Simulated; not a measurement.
## BaTiO3 (P4mm): mode 15 A1 against carriers, fitted and tested on a withheld row

The database entry behind the starting cell differs from later determinations by our own check (c/a about 0.6 % short), so it need not match the best structure at ambient conditions.

System: BaTiO3 (P4mm), 3 O, 1 Ti and 1 Ba in the cell. Cell as run: a = 3.927, b = 3.927, c = 3.975 Å, angles 90.0, 90.0, 90.0°, 5 atoms. From the study “Free carriers and the phonons of BaTiO3 (P4mm)”.

Method: DFT LDA, scalar-relativistic, plane waves, PAW; PAW set soft_1. Settings shared by all rows: cutoff 420 eV. At 2 and 10 × 10²⁰ cm⁻³ the coarser mesh moves the optical modes by up to 0.02 cm⁻¹, a measure of the error left by the mesh there. The response is adiabatic: the carriers follow the ions at once. Where they cannot, as for a zone-centre mode faster than their scattering, measured shifts differ, and line shapes are not given here. The background stands for dopants without their size, scattering or local bonds, and the cell is that of the neutral crystal, although carriers also change the volume at rest, which would shift the modes as well. In a polar crystal the carriers also screen the field of the longitudinal modes, often the largest effect; only modes without that field are treated here.

Electrons count positive and holes negative; without the LO-TO term; modes are tracked from the neutral crystal by their patterns, and those within 0.3 cm⁻¹ of each other stand once; imaginary frequencies occur in the series; the cell of the neutral crystal is kept and the atoms are relaxed where symmetry leaves them free; all runs use 20×20×20 k points and Fermi-Dirac smearing of 0.03 eV.

The table, with one value held back:

```tsv
carriers (10²⁰ cm⁻³)	mode 15 A1 (cm⁻¹)
-15	502.15
-10	505.05
-6	507.20
-4	508.07
-2	508.64
-1	?
0	508.52
```

**Question.** Choose a law, fit it, and give the withheld mode 15 A1 (carriers = -1 10²⁰ cm⁻³).

**Law.** No simple law fixes the shift; it is smooth in the density once the band edge is well sampled, so an empirical parabola is fitted to the doped rows. In symbols, ω = c0 + c1 x + c2 x², x in 10²⁰ cm⁻³, with mode 15 A1 in cm⁻¹.

**Fit.** Least squares on 5 rows gives c0 = 509.361, c1 = 0.29559 and c2 = -0.012485.

```tsv
carriers (10²⁰ cm⁻³)	computed	fit	computed − fit
-15	502.15	502.118	0.032
-10	505.05	505.157	-0.107
-6	507.20	507.138	0.062
-4	508.07	507.979	0.091
-2	508.64	508.720	-0.080
```

At x = -4 the slope c1 + 2 c2 x is 0.395 cm⁻¹ for each 10²⁰ cm⁻³.

**Prediction.** At carriers = -1 10²⁰ cm⁻³ the law predicts 509.053 cm⁻¹. The computed value is 508.62 cm⁻¹, 0.433 below the prediction (0.1 % of it). The row lies beyond the fitted rows, so this is an extrapolation. The miss is 5.5 times the rms residual of the fit, 0.079.

So the prediction fails: the law follows the fitted rows but not this one.

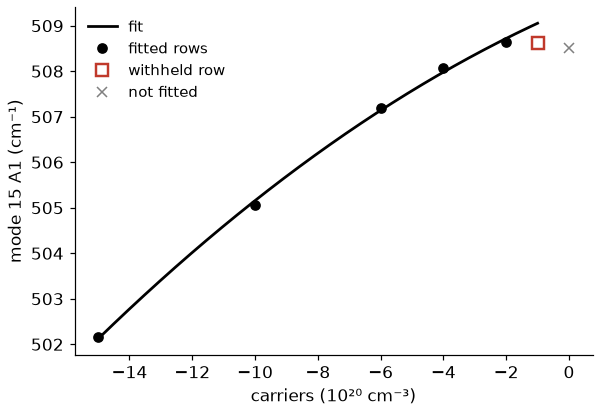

The rows, the fitted law and the withheld row.

Measured cost of this study's runs, whether or not they are used above (LDA, BaTiO3, 5 atoms, cutoff 420 eV), all on 4 threads of Arm Neoverse V1, shared host:

| run | charge | k-mesh | runs | wall time |
| --- | --- | --- | --- | --- |
| cell relaxation | 0 | 6×6×6 to 8×8×8 | 3 | 13 to 29 s each |
| relaxation of atoms | 0 to +0.091938 | 20×20×20 | 7 | 80 s to 3.5 min each |
| DFPT phonons | 0 to +0.091938 | 16×16×16 to 20×20×20 | 9 | 6.1 to 12 min each |

[Logs are printed without paths, hosts, clocks, repeated set-up lines and the standing remarks that a program may print on its own settings, such as how far it seeks lower states.]

[Hosts, paths, dates, database ids (printed as entryN), source tags and the programs' standing remarks are cut or masked in the printed files.]
